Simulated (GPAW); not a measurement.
# X-ray absorption near the C K edge of Nb₄C₃ with and without a core hole

Nb₄C₃, cubic, space group Pm3̄m (No. 221), a = 4.471 Å. The nearest neighbours of the C atom in question are six Nb at 2.24 Å. GPAW gave the spectrum, with LDA and dipole transitions into the empty bands. The lines are broadened by a Gaussian of 0.9 eV full width that widens to 3.5 eV at 25 eV.

Both curves are for the same site and scaled to the same mean over the first 16 eV, so a change of the whole doesn't show. Each counts energy from its own Fermi level.

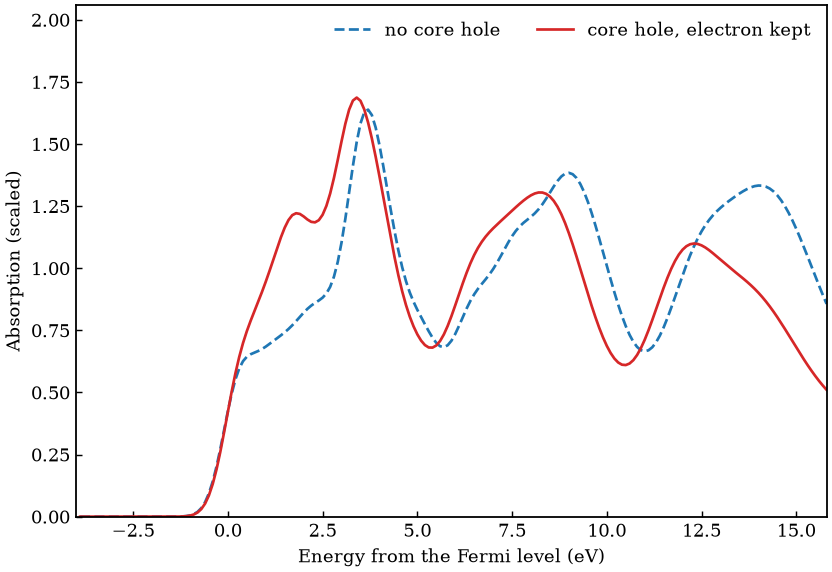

With the hole, the first 6 eV of the scaled curve hold 15 % more weight than without it. Point by point the curves differ by up to 29 % of the greatest height. One expects this: the hole pulls the empty states of its own atom down. A strong maximum moves from 3.7 to 3.4 eV. The cell is small for a core hole: its images are 7.7 Å away. The structure is taken as given: this run doesn't tell whether it is the form that the compound takes at room conditions.

Values given without a source come from calculations.

Run times and hardware (GPAW, LDA, Nb4C3, cutoff 430 eV), all on 4 MPI ranks of Arm Neoverse V2, shared host:

| run | atoms | k-mesh | spectrum's k-mesh | empty bands | core hole | wall time |
| --- | --- | --- | --- | --- | --- | --- |
| SCF | 7 | 6×6×6 | – | – | – | 28 s |
| core-level spectrum | 7 | 8×8×8 | 7×7×7 | 76 | – | 96 s |
| core-level spectrum | 28 | 4×4×4 | 5×5×5 | 295 | XCH | 26 min |
